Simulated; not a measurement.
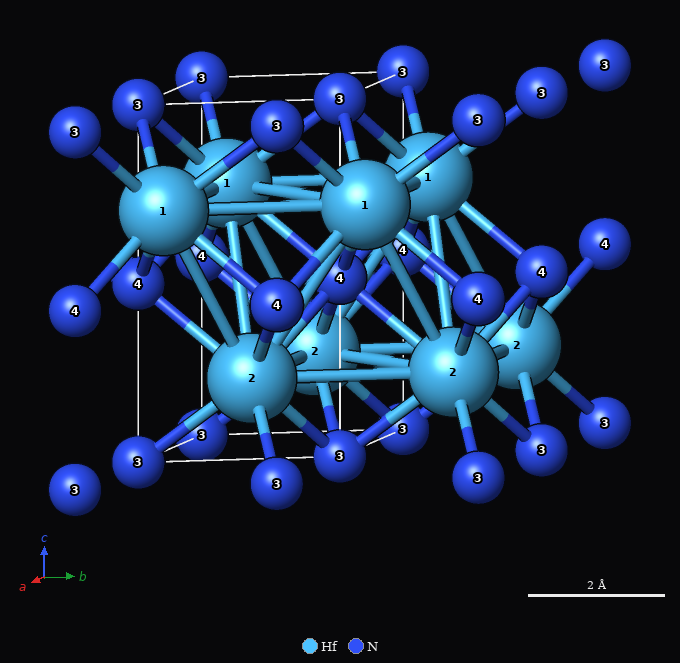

Fig. 1: The structure (ball-and-stick view of the cell of the calculation, repeated 2 × 2 × 1, seen slightly off an axis; atoms are numbered from 1 in the order of the input). An atom can appear more than once, as a periodic image.

HfN: single-point calculation

System: HfN (P6₃/mmc, 4 atoms in the cell).
Method: DFT, PBEsol, plane waves, PAW, no spin polarisation.

The structure derives from a Materials Project entry. Some settings of this run were made unusual or wrong on purpose. Figures and captions count atoms from 1; the log counts them from 0 in places.

### The program's output
```
Warning: crystal.symmetry: narrowed to the stabiliser of the k-point mesh — unitary ops 24 → 4; excluded 20 operations that carry a point of the 18×17×11 mesh (shift [0, 0, 0]) off the mesh (the run samples exactly the mesh kpoints.mp_grid names, as under crystal.symmetry.detect: false, and its converged state has the mesh's symmetry, not the crystal's; ε∞, the Born charges and the force constants of a linear response (`dielectric:` by the response, `phonons.method: dfpt`) are averaged over those of the crystal's operations that the state keeps within a tolerance, where `mesh_tensors`, `unaveraged_element` or `gamma_mean_max_change_ev_ang2` stands beside them; a row that `dielectric.field_direction` solves alone is averaged likewise, with nothing beside; a Γ-centred mesh of equal divisions is mapped onto itself by every operation and keeps the whole group, as does a half-shifted one under kpoints.further_shifts: images)
Engine: dft, x86_64-unknown-linux-gnu
Pseudopotentials: kind: paw
Pseudopotential: Hf, paw, valence charge 26, recommended cutoff 420 eV (normal), Hf.paw
Pseudopotential: N, paw, valence charge 5, recommended cutoff 420 eV (normal), N.paw
Functional definition: PBEsol
  exchange = pbesol_x
  correlation = pbesol_c
Crystal: 4 atoms, lattice volume = 42.328 Å³
Basis set: ecut = 420 eV, 845 PW (Γ), exchange–correlation on 48×48×72 points (8 copies of the dense FFT grid, shifted against one another)
Bands: 38, of which v1, the nominal top of the filled ones, is band 31 counted from 1 (30 counted from 0)
Symmetry: 4 space group operations
k-points: 924 of 3366
Non-local potential: Hf, projectors of the file, l = 0: 3, l = 1: 2, l = 2: 2, l = 3: 3
Non-local potential: N, projectors of the file, l = 0: 2, l = 1: 2, l = 2: 1
PAW form: soft (Blöchl's): semilocal exchange-correlation on the pseudo side does not see the compensation charge
PAW frozen core: Hf, regenerated for the run's functional, and the local potential with it (the file was generated under x = pbe(κ = 0.804, μ = 0.2195149727645171), c = pbe(β = 0.06672455060314922))
PAW frozen core: N, regenerated for the run's functional, and the local potential with it (the file was generated under x = pbe(κ = 0.804, μ = 0.2195149727645171), c = pbe(β = 0.06672455060314922))
PAW one-centre angular grid: Hf, 590 points (default); XC on 64 Gauss nodes
PAW one-centre angular grid: N, 110 points (default); XC on 64 Gauss nodes
Initial density: superposition of atomic densities (neutral atoms: chi_scale 0, normalization atom), corrected by the library's trained network
Initial wavefunctions: pseudopotential atomic-orbital guess
Functional: x = pbesol(κ = 0.804, μ = 0.12345679012345678), c = pbesol(β = 0.046)
SCF iter   1: F=—  HF=-31960.155939 eV  |F-HF|=—  |Δ(HF+E_count)|=         —  Δρ=8.84e-3  dr2=2.45e-2  ethr=1.77e-3  ⟨swp⟩=5.1  Hψ=115802  notcnv=0  defer=6
preconditioner: auto → Kerker (q_TF=auto, 2.907 Å⁻¹)  [metal: Δε(μ)=0.005 eV  Ē_g=18.664 eV  σ=0.150 eV  W_gap=0.02  n_scr=22 (ndim 8)  ℏωp=43.5 eV  f_vac=0.000  D(μ)=0.93/eV (n_scr^D=2)]
SCF iter   2: F=—  HF=-31960.151578 eV  |F-HF|=—  |Δ(HF+E_count)|=   4.36e-3  Δρ=3.37e-3  dr2=2.69e-3  ethr=3.95e-5  ⟨swp⟩=2.0  Hψ=48177  notcnv=0  defer=9
SCF iter   3: F=—  HF=-31960.151706 eV  |F-HF|=—  |Δ(HF+E_count)|=   1.28e-4  Δρ=1.09e-3  dr2=3.05e-4  ethr=4.33e-6  ⟨swp⟩=2.0  Hψ=53372  notcnv=0  defer=9
SCF iter   4: F=—  HF=-31960.151754 eV  |F-HF|=—  |Δ(HF+E_count)|=   4.72e-5  Δρ=2.33e-4  dr2=2.16e-5  ethr=4.92e-7  ⟨swp⟩=2.0  Hψ=62116  notcnv=0  defer=9
SCF iter   5: F=—  HF=-31960.151761 eV  |F-HF|=—  |Δ(HF+E_count)|=   7.34e-6  Δρ=3.06e-5  dr2=3.14e-7  ethr=3.48e-8  ⟨swp⟩=2.0  Hψ=55968  notcnv=0  defer=9
SCF iter   6: F=—  HF=-31960.151761 eV  |F-HF|=—  |Δ(HF+E_count)|=  4.22e-10  Δρ=3.21e-5  dr2=3.08e-7  ethr=1.61e-10  ⟨swp⟩=10.3  Hψ=207492  notcnv=0
SCF iter   7: F=-31960.151761 eV  HF=-31960.151761 eV  |F-HF|=1.87e-8  |Δ(HF+E_count)|=   1.90e-7  Δρ=1.00e-5  dr2=3.68e-8  ethr=1.61e-10  ⟨swp⟩=4.0  Hψ=175028  notcnv=0
SCF 1 converged in 7 iterations: F = -31960.151761 eV  dr2 = 3.68e-8
  greatest PAW one-centre occupation: 0.998 electrons in one spin orbital (limit 2), on the Hf atom at site 1 (counted from 0), in its partial waves of l = 0
SCF converged after 7 iterations
Free energy (F): -31960.151761 eV
Harris-Foulkes:  -31960.151761 eV  (|F-HF|=1.87e-8)
Internal energy: -31960.141227 eV  (E = F + TS)
E sigma→0 (E₀):  -31960.146494 eV
Entropy (-TS):   -0.010534 eV (-2.634 meV/atom)
Fermi energy:    25.357036 eV
--- Per-component energies (eV) ---
  E_band       = 495.119469
  E_kinetic    = 1127.786885
  E_local      = -8966.978465  (includes V_loc(G=0)·N_el)
  E_nonlocal   = -2383.056074
  E_hartree    = 4308.570771
  E_xc         = -722.209905
  E_vxc        = -694.481235  (∫ρ·V_xc dr)
  E_paw        = -13862.861025  (= ΣΔE_a)
  E_vpaw       = 2794.719800  (= ΣTr[D̂ρ^β])
  E_aug_tail   = 0.000188  (compensation charges beyond the density's cutoff)
  E_ewald      = -11463.951983
  E_core_change = 2.558381  (= ΣΔE_core)
  E_smearing   = -0.010534  (= −TS)
  E_closure    = 0.000000  (closes the sum)
  Σ components = -31960.151761   (vs F -31960.151761, Δ=0.00e0)
--- Forces (eV/Å), atoms counted from 1 ---
  atom   1  Hf     0.00258140     0.00206553     0.00000000
  atom   2  Hf    -0.00258140    -0.00206553    -0.00000000
  atom   3  N      0.00000000     0.00000000     0.00000000
  atom   4  N      0.00000000     0.00000000    -0.00000000
  max |Σ_I F_I| component: 4.34e-19 eV/Å
--- Stress (GPa, compression-positive) ---
       26.920619      -0.005480      -0.000000
       -0.005480      26.906541       0.000000
       -0.000000       0.000000      20.397580
  P = ⅓ Tr σ = 24.7416 GPa (247.416 kbar)
--- Band table (eV; the first three rows and the last of 924) ---
  k-point 0: bands = ["-36.6161", "-36.5466", "-6.2641", "-5.0947", "-4.9645", "-4.9643", "-4.8931", "-4.8929", "7.7879", "11.1907", "13.4415", "13.4753", "13.4797", "13.4797", "13.5309", "13.5676", "13.5676", "13.5769", "13.5769", "13.5985", "13.5985", "13.6536", "13.6559", "13.7010", "16.3135", "20.4237", "20.4237", "21.7335", "21.7337", "23.6385", "24.4909", "26.1050", "26.1051", "27.1556", "27.4586", "27.4587", "27.6509", "31.5177"]
  k-point 1: bands = ["-36.6147", "-36.5480", "-6.2429", "-5.1214", "-4.9631", "-4.9629", "-4.8945", "-4.8943", "7.8446", "11.0904", "13.4466", "13.4765", "13.4803", "13.4803", "13.5313", "13.5615", "13.5615", "13.5788", "13.5788", "13.6027", "13.6027", "13.6537", "13.6558", "13.6867", "16.4489", "20.4327", "20.4328", "21.6762", "21.6763", "23.0974", "24.9591", "26.2232", "26.2233", "27.2498", "27.5403", "27.5405", "27.6633", "31.4049"]
  k-point 2: bands = ["-36.6106", "-36.5521", "-6.1807", "-5.1987", "-4.9589", "-4.9587", "-4.8987", "-4.8985", "8.0110", "10.8151", "13.4589", "13.4798", "13.4820", "13.4820", "13.5323", "13.5488", "13.5488", "13.5841", "13.5842", "13.6096", "13.6096", "13.6535", "13.6538", "13.6557", "16.8223", "20.4619", "20.4619", "21.5208", "21.5209", "22.2440", "25.6053", "26.5537", "26.5538", "27.5127", "27.6888", "27.7784", "27.7786", "31.0864"]
  k-point 923: bands = ["-36.5021", "-36.4988", "-6.1873", "-6.1494", "-5.3460", "-5.2975", "-5.1979", "-5.1653", "9.8946", "9.9432", "13.5412", "13.5421", "13.5454", "13.5463", "13.5487", "13.5509", "13.5682", "13.5792", "13.5974", "13.5982", "13.6000", "13.6025", "13.6393", "13.6407", "18.4733", "18.7669", "19.3580", "19.7090", "20.5751", "20.9388", "24.9630", "25.4685", "30.5353", "30.6304", "30.9002", "30.9568", "31.8174", "32.3208"]
```

This output came from the following input.

### Input file
```yaml
crystal:
  lattice:
    - [3.0338760871, 0.0, 0.0]
    - [-1.5169380436, 2.6274137633, 0.0]
    - [0.0, 0.0, 5.3100718926]
  atoms:
    - { symbol: Hf, position: [0.6666666667, 0.3333333333, 0.75] }
    - { symbol: Hf, position: [0.3333333333, 0.6666666667, 0.25] }
    - { symbol: "N", position: [0.0, 0.0, 0.0] }
    - { symbol: "N", position: [0.0, 0.0, 0.5] }
basis:
  ecutwfc: 420
kpoints:
  mp_grid: { grid: [18, 17, 11] }
hamiltonian:
  xc: pbesol
scf:
  occupations: { method: gaussian, width: 0.15 }
  max_iter: 50
output:
  forces: true
  eigenvalues: true
  stress: true
```

Launched with:
```bash
dft run input.yaml --threads 2 --pin off --max-ram 5120MiB --backend cpu --events-out ev --progress --plain --runs-dir out
```

### What the run reported

- outcome: converged
- space group (tolerance 0.01 Å): P6₃/mmc (194)
- electrons treated: 62
- free energy: −31960.1518 eV
- Fermi energy: 25.357 eV
- gap on the k-point mesh: none (metallic)
- pressure: 24.74 GPa
- largest force (length of the vector): 0.003 eV/Å
- hardware: 2 threads of AMD EPYC (Zen 3), 189 GiB of memory available, shared host
- wall time: 74 s (CPU time 2.4 min)
- peak memory: 1.2 GiB

### What went wrong

A setting was made wrong on purpose: a mesh that breaks the symmetry (`kpoints.mp_grid.grid`). The mesh lacks the symmetry of the lattice, so spurious forces and shear stress can appear. The run converged all the same; its numbers are those of the faulty input and shouldn't be used. Warnings of the run: the k-point mesh lowers the symmetry that the run can use.
